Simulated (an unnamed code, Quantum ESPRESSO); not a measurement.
## CaF2 (Fluorite): third-order response

Wanted: vibrational spectra of CaF2 (Fluorite) from linear and non-linear response.

Program: Quantum ESPRESSO 8.0 development, patched. Level of theory: DFT LDA, scalar-relativistic, plane waves, PseudoDojo norm-conserving pseudopotentials. Results are calculated unless marked as measured.

Experimental background.

For CaF2, fluorite (Bridgman-grown crystal machined into a cylinder, 81 K), “Microwave characterisation of CaF2 at cryogenic temperatures using a dielectric resonator technique” (2012, arxiv:1209.0110) gives, by TE011 dielectric resonator: static dielectric constant (real relative permittivity at 29.25 GHz, 81 K) 6.505 ± 0.026 [Microwave value at 29.25 GHz; uncertainty dominated by sample dimensions].

## (1) Set-up

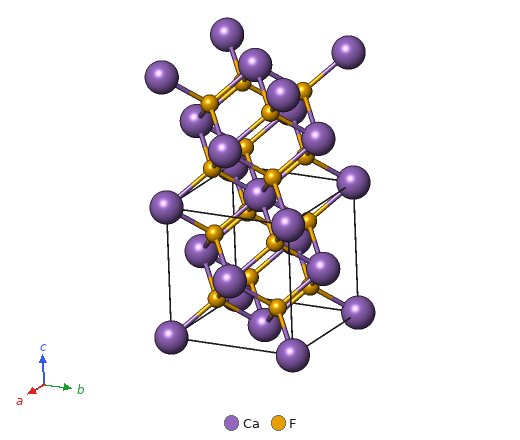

Start, viewed slightly off an axis; calcium purple, fluorine orange. 1×1×2 cells are drawn. This picture shows the conventional cell, with its axes. Some periodic images of atoms are drawn too.

## (2) A first look

Before anything dear is run, a loose run with smearing shows whether this is a metal and how far the cell is from rest.

Input file probe.in:

```
&CONTROL
  calculation = 'scf'
  prefix      = 'x'
  outdir      = './tmp'
  pseudo_dir  = './pseudo'
  tprnfor     = .true.
  tstress     = .true.
  verbosity   = 'high'
/
&SYSTEM
  ibrav       = 0
  nat         = 3
  ntyp        = 2
  ecutwfc     = 84.0
  occupations = 'smearing'
  smearing    = 'gaussian'
  degauss     = 0.01
/
&ELECTRONS
  conv_thr         = 1.0d-07
  mixing_beta      = 0.7
  electron_maxstep = 100
/
ATOMIC_SPECIES
 Ca     40.0780  Ca.upf
 F      18.9984  F.upf
CELL_PARAMETERS angstrom
    -2.731000000    0.000000000    2.731000000
     0.000000000    2.731000000    2.731000000
    -2.731000000    2.731000000    0.000000000
ATOMIC_POSITIONS crystal
 Ca     0.000000000   0.000000000   0.000000000
 F      0.750000000   0.750000000   0.750000000
 F      0.250000000   0.250000000   0.250000000
K_POINTS automatic
 6 6 6 0 0 0
```

Command:

```console
OMP_NUM_THREADS=1 mpirun -n 2 pw.x -nk 2 -in probe.in > probe.out
```

Log:

```text
[banners, grids, parts of the stress and lines that vanish by symmetry left out]
Program PWSCF v.8.0dev
     Message from routine setup:
     using ibrav=0 with symmetry is DISCOURAGED, use correct ibrav instead
[...]
kinetic-energy cutoff     =      84.0000  Ry
     charge density cutoff     =     336.0000  Ry
     scf convergence threshold =      1.0E-07
[...]
Exchange-correlation= SLA-PW-NOGX-NOGC
                           (   1   4   0   0   0   0   0)
[...]
48 Sym. Ops., with inversion, found
[...]
(     0          1          0      )
                  (     0          0          1      )
[...]
(  0.0000000  1.0000000  0.0000000 )
                  (  0.0000000  0.0000000  1.0000000 )
[...]
(     1          0         -1      )
                  (     0          0         -1      )
[...]
(     0          1         -1      )
                  (     0          1          0      )
[...]
( -1.0000000  0.0000000  0.0000000 )
                  (  0.0000000  1.0000000  0.0000000 )
[...]
number of k points=    16  Gaussian smearing, width (Ry)=  0.0100
[...]
End of self-consistent calculation
[...]
the Fermi energy is     9.3547 ev
!    total energy              =    -176.20077869 Ry
[...]
convergence has been achieved in   8 iterations
[...]
atom    1 type  1   force =     0.00000000    0.00000000   -0.00000000
     atom    2 type  2   force =    -0.00000000   -0.00000000   -0.00000000
     atom    3 type  2   force =    -0.00000000   -0.00000000    0.00000000
[...]
Total force =     0.000000     Total SCF correction =     0.000000
[...]
total   stress  (Ry/bohr**3)                   (kbar)     P=      -67.45
[...]
XML data file, charge density, pseudopotentials, collected wavefunctions

   JOB DONE.
```

Elapsed: 6.1 s, on 2 MPI ranks of AMD EPYC 9R14 (Zen 4), shared host; 12 s of CPU time.

Read from the output:

```
volume per atom   : 13.58 Å³
pressure          : -6.745 GPa
gap on the k-mesh : 6.947 eV
```

A gap of 6.9 eV opens on this mesh, so the crystal is taken as an insulator; the start stands at -6.7 GPa.

## (3) Relaxation

The relaxation runs at a cutoff a fifth above that of the response, since stress converges more slowly with the basis than frequencies do. Forces and stress are brought to rest with tight thresholds.

Input file relax.in:

```
&CONTROL
  calculation   = 'vc-relax'
  prefix        = 'x'
  outdir        = './tmp'
  pseudo_dir    = './pseudo'
  tprnfor       = .true.
  tstress       = .true.
  forc_conv_thr = 2.0d-05
  etot_conv_thr = 1.0d-07
  nstep         = 40
/
&SYSTEM
  ibrav       = 0
  nat         = 3
  ntyp        = 2
  ecutwfc     = 101
  occupations = 'fixed'
  nbnd        = 14
/
&ELECTRONS
  conv_thr         = 1.0d-11
  mixing_beta      = 0.7
  electron_maxstep = 100
/
&IONS
/
&CELL
  press_conv_thr = 0.2
/
ATOMIC_SPECIES
 Ca     40.0780  Ca.upf
 F      18.9984  F.upf
CELL_PARAMETERS angstrom
    -2.731000000    0.000000000    2.731000000
     0.000000000    2.731000000    2.731000000
    -2.731000000    2.731000000    0.000000000
ATOMIC_POSITIONS crystal
 Ca     0.000000000   0.000000000   0.000000000
 F      0.750000000   0.750000000   0.750000000
 F      0.250000000   0.250000000   0.250000000
K_POINTS automatic
 6 6 6 0 0 0
```

Command:

```console
OMP_NUM_THREADS=1 mpirun -n 2 pw.x -nk 2 -in relax.in > relax.out
```

Log:

```text
[banners, grids, parts of the stress and lines that vanish by symmetry left out]
[banner, memory and clock lines left out]
Program PWSCF v.8.0dev

[...]
kinetic-energy cutoff     =     101.0000  Ry
     charge density cutoff     =     404.0000  Ry
     scf convergence threshold =      1.0E-11
[...]
energy convergence thresh.=      1.0E-07
     force convergence thresh. =      2.0E-05
     press convergence thresh. =      2.0E-01
     Exchange-correlation= SLA-PW-NOGX-NOGC
                           (   1   4   0   0   0   0   0)
[...]
48 Sym. Ops., with inversion, found
[...]
number of k points=    16
[...]
End of self-consistent calculation
[...]
highest occupied, lowest unoccupied level (ev):     2.9672    9.9147
!    total energy              =    -176.20082588 Ry
[...]
convergence has been achieved in  11 iterations
[...]
atom    1 type  1   force =    -0.00000000   -0.00000000    0.00000000
     atom    2 type  2   force =    -0.00000000   -0.00000000    0.00000000
     atom    3 type  2   force =     0.00000000    0.00000000    0.00000000
     Total force =     0.000000     Total SCF correction =     0.000000
[...]
total   stress  (Ry/bohr**3)                   (kbar)     P=      -67.05
[...]
number of bfgs steps    =   0
[...]
CELL_PARAMETERS (angstrom)
[...]
ATOMIC_POSITIONS (crystal)
Ca               0.0000000000        0.0000000000       -0.0000000000
F                0.7500000000        0.7500000000        0.7500000000
F                0.2500000000        0.2500000000        0.2500000000
[...]
New effective cutoffs (rho, wfc):  412.52  103.34
[...]
End of self-consistent calculation
[...]
highest occupied, lowest unoccupied level (ev):     3.3076   10.4606
!    total energy              =    -176.20426161 Ry
[...]
convergence has been achieved in   7 iterations
[...]
atom    1 type  1   force =    -0.00000000   -0.00000000    0.00000000
     atom    2 type  2   force =     0.00000000    0.00000000    0.00000000
     atom    3 type  2   force =     0.00000000    0.00000000    0.00000000
     Total force =     0.000000     Total SCF correction =     0.000000
[...]
total   stress  (Ry/bohr**3)                   (kbar)     P=      -40.87
[...]
number of bfgs steps    =   1
[...]
CELL_PARAMETERS (angstrom)
[...]
ATOMIC_POSITIONS (crystal)
Ca               0.0000000000        0.0000000000       -0.0000000000
[...]
New effective cutoffs (rho, wfc):  426.89  106.94
[...]
End of self-consistent calculation
[...]
highest occupied, lowest unoccupied level (ev):     3.8426   11.3134
!    total energy              =    -176.20588859 Ry
[...]
convergence has been achieved in   9 iterations
[...]
atom    1 type  1   force =     0.00000000    0.00000000    0.00000000
     atom    2 type  2   force =     0.00000000    0.00000000   -0.00000000
     atom    3 type  2   force =     0.00000000    0.00000000    0.00000000
     Total force =     0.000000     Total SCF correction =     0.000000
[...]
total   stress  (Ry/bohr**3)                   (kbar)     P=        7.21
[...]
number of bfgs steps    =   2
[...]
CELL_PARAMETERS (angstrom)
[...]
ATOMIC_POSITIONS (crystal)
[...]
New effective cutoffs (rho, wfc):  424.75  106.40
[...]
End of self-consistent calculation
[...]
highest occupied, lowest unoccupied level (ev):     3.7621   11.1854
!    total energy              =    -176.20593129 Ry
[...]
convergence has been achieved in   8 iterations
[...]
atom    1 type  1   force =     0.00000000    0.00000000    0.00000000
     atom    2 type  2   force =     0.00000000    0.00000000   -0.00000000
     atom    3 type  2   force =     0.00000000    0.00000000    0.00000000
     Total force =     0.000000     Total SCF correction =     0.000000
[...]
total   stress  (Ry/bohr**3)                   (kbar)     P=       -0.58
[...]
number of bfgs steps    =   3
[...]
CELL_PARAMETERS (angstrom)
[...]
ATOMIC_POSITIONS (crystal)
[...]
New effective cutoffs (rho, wfc):  424.91  106.44
[...]
End of self-consistent calculation
[...]
highest occupied, lowest unoccupied level (ev):     3.7680   11.1949
!    total energy              =    -176.20593158 Ry
[...]
convergence has been achieved in   5 iterations
[...]
atom    1 type  1   force =     0.00000000    0.00000000   -0.00000000
     atom    2 type  2   force =     0.00000000    0.00000000    0.00000000
     atom    3 type  2   force =    -0.00000000   -0.00000000   -0.00000000
     Total force =     0.000000     Total SCF correction =     0.000000
[...]
total   stress  (Ry/bohr**3)                   (kbar)     P=       -0.01
[...]
number of bfgs steps    =   4
[...]
small trust_radius: resetting bfgs history
[...]
CELL_PARAMETERS (angstrom)
[...]
ATOMIC_POSITIONS (crystal)
[...]
New effective cutoffs (rho, wfc):  424.91  106.44
[...]
End of self-consistent calculation
[...]
highest occupied, lowest unoccupied level (ev):     3.7681   11.1950
!    total energy              =    -176.20593158 Ry
[...]
convergence has been achieved in   2 iterations
[...]
atom    1 type  1   force =     0.00000000    0.00000000    0.00000000
     atom    2 type  2   force =     0.00000000    0.00000000   -0.00000000
     atom    3 type  2   force =    -0.00000000   -0.00000000    0.00000000
     Total force =     0.000000     Total SCF correction =     0.000000
[...]
total   stress  (Ry/bohr**3)                   (kbar)     P=       -0.00
[...]
bfgs converged in   6 scf cycles and   5 bfgs steps
[...]
End of BFGS Geometry Optimization
     Final enthalpy           =    -176.2059315784 Ry
     File ./tmp/x.bfgs deleted, as requested
[...]
CELL_PARAMETERS (angstrom)
[...]
ATOMIC_POSITIONS (crystal)
[...]
F                0.7500000000        0.7500000000        0.7500000000
F                0.2500000000        0.2500000000        0.2500000000
[...]
Final scf calculation at the relaxed structure.
[...]
kinetic-energy cutoff     =     101.0000  Ry
     charge density cutoff     =     404.0000  Ry
     scf convergence threshold =      1.0E-13
[...]
press convergence thresh. =      2.0E-01
     Exchange-correlation= SLA-PW-NOGX-NOGC
                           (   1   4   0   0   0   0   0)
[...]
48 Sym. Ops., with inversion, found
[...]
number of k points=    16
[...]
c_bands:  1 eigenvalues not converged
[...]
End of self-consistent calculation
[...]
highest occupied, lowest unoccupied level (ev):     3.7681   11.1950
!    total energy              =    -176.20592231 Ry
[...]
convergence has been achieved in  14 iterations
[...]
atom    1 type  1   force =     0.00000000    0.00000000    0.00000000
     atom    2 type  2   force =    -0.00000000    0.00000000   -0.00000000
     atom    3 type  2   force =     0.00000000   -0.00000000    0.00000000
     Total force =     0.000000     Total SCF correction =     0.000000
[...]
total   stress  (Ry/bohr**3)                   (kbar)     P=       -0.08
[...]
XML data file, charge density, pseudopotentials, collected wavefunctions
```

Run time: 40 s. Hardware: 2 MPI ranks; 79 s of CPU time.

Step by step:

| step | energy less that of the first step (eV) | largest force (eV/Å) | pressure (GPa) | volume (Å³) |
| --- | --- | --- | --- | --- |
| 1 | 0.0000 | 0.0000 | -6.71 | 40.74 |
| 2 | -0.0467 | 0.0000 | -4.09 | 39.36 |
| 3 | -0.0689 | 0.0000 | 0.72 | 37.39 |
| 4 | -0.0695 | 0.0000 | -0.06 | 37.67 |
| 5 | -0.0695 | 0.0000 | 0.00 | 37.65 |
| 6 | -0.0695 | 0.0000 | 0.00 | 37.65 |
| 7 | -0.0693 | 0.0000 | -0.01 | 37.65 |

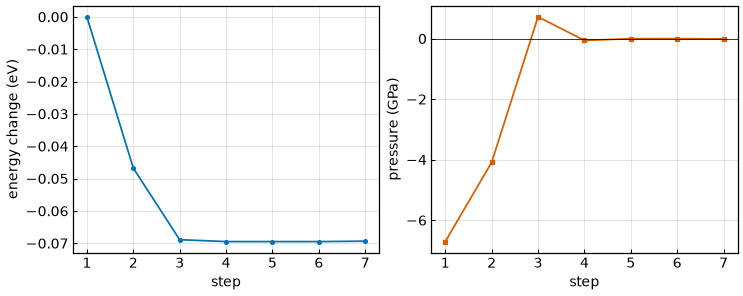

Energy and pressure along the relaxation.

| conventional cell, symmetrised | before | after | change |
| --- | --- | --- | --- |
| a (Å) | 5.462 | 5.320 | -2.6 % |
| b (Å) | 5.462 | 5.320 | -2.6 % |
| c (Å) | 5.462 | 5.320 | -2.6 % |
| volume (Å³/atom) | 13.58 | 12.55 | -7.6 % |

The relaxed structure:

```
CELL_PARAMETERS angstrom
-2.66021 0.00000 2.66021
0.00000 2.66021 2.66021
-2.66021 2.66021 0.00000
ATOMIC_POSITIONS crystal
Ca 0.00000 0.00000 0.00000
F 0.75000 0.75000 0.75000
F 0.25000 0.25000 0.25000
```

The last row of the table of steps is pw.x's closing run on a basis chosen anew for the final cell, so its energy can jump.

Numbers from this step:

```
volume per atom   : 12.55 Å³
pressure          : -0.008 GPa
gap on the k-mesh : 7.427 eV
```

The volume changes by -7.6 % from the cell with which this run began.

## (4) Ground state

Perturbation theory inherits every error of the wavefunctions, so the threshold is set near the limit of the arithmetic. With a gap, occupations are fixed, which also allows the response to an electric field.

Input file scf.in:

```
&CONTROL
  calculation = 'scf'
  prefix      = 'x'
  outdir      = './tmp'
  pseudo_dir  = './pseudo'
  tprnfor     = .true.
  tstress     = .true.
/
&SYSTEM
  ibrav       = 0
  nat         = 3
  ntyp        = 2
  ecutwfc     = 84.0
  occupations = 'fixed'
  nbnd        = 14
/
&ELECTRONS
  conv_thr         = 1.0d-12
  mixing_beta      = 0.7
  electron_maxstep = 100
/
ATOMIC_SPECIES
 Ca     40.0780  Ca.upf
 F      18.9984  F.upf
CELL_PARAMETERS angstrom
    -2.660210979    0.000000000    2.660210979
     0.000000000    2.660210979    2.660210979
    -2.660210979    2.660210979    0.000000000
ATOMIC_POSITIONS crystal
 Ca     0.000000000   0.000000000   0.000000000
 F      0.750000000   0.750000000   0.750000000
 F      0.250000000   0.250000000   0.250000000
K_POINTS automatic
 8 8 8 0 0 0
```

Command:

```console
OMP_NUM_THREADS=1 mpirun -n 2 pw.x -nk 2 -in scf.in > scf.out
```

Log:

```text
[banners, grids, parts of the stress and lines that vanish by symmetry left out]
[banner, memory and clock lines left out]
Program PWSCF v.8.0dev

[...]
kinetic-energy cutoff     =      84.0000  Ry
     charge density cutoff     =     336.0000  Ry
     scf convergence threshold =      1.0E-12
[...]
Exchange-correlation= SLA-PW-NOGX-NOGC
                           (   1   4   0   0   0   0   0)
[...]
48 Sym. Ops., with inversion, found
[...]
number of k points=    29
[...]
c_bands:  1 eigenvalues not converged
     c_bands: 3 eigenvalues not converged on the other pools
[...]
c_bands:  1 eigenvalues not converged
     c_bands: 1 eigenvalues not converged on the other pools
[...]
End of self-consistent calculation
[...]
highest occupied, lowest unoccupied level (ev):     3.7680   11.1950
!    total energy              =    -176.20587435 Ry
[...]
convergence has been achieved in  14 iterations
[...]
atom    1 type  1   force =    -0.00000000   -0.00000000   -0.00000000
     atom    2 type  2   force =    -0.00000000   -0.00000000    0.00000000
     atom    3 type  2   force =     0.00000000    0.00000000    0.00000000
     Total force =     0.000000     Total SCF correction =     0.000000
[...]
total   stress  (Ry/bohr**3)                   (kbar)     P=       -0.11
[...]
XML data file, charge density, pseudopotentials, collected wavefunctions
```

Elapsed: 14 s, on 2 MPI ranks; 27 s of CPU time.

This step gave:

```
pressure : -0.01100 GPa
```

The cell stands at -0.011 GPa, close enough for phonons.

[end of part 1 of 3]

[Host names and launcher messages were left out of these logs when they were recorded.]

[Logs are printed without paths, hosts, clocks, repeated set-up lines and the standing remarks that a program may print on its own settings, such as how far it seeks lower states.]

[Hosts, paths, dates, database ids (printed as entryN), source tags and the programs' standing remarks are cut or masked in the printed files.]
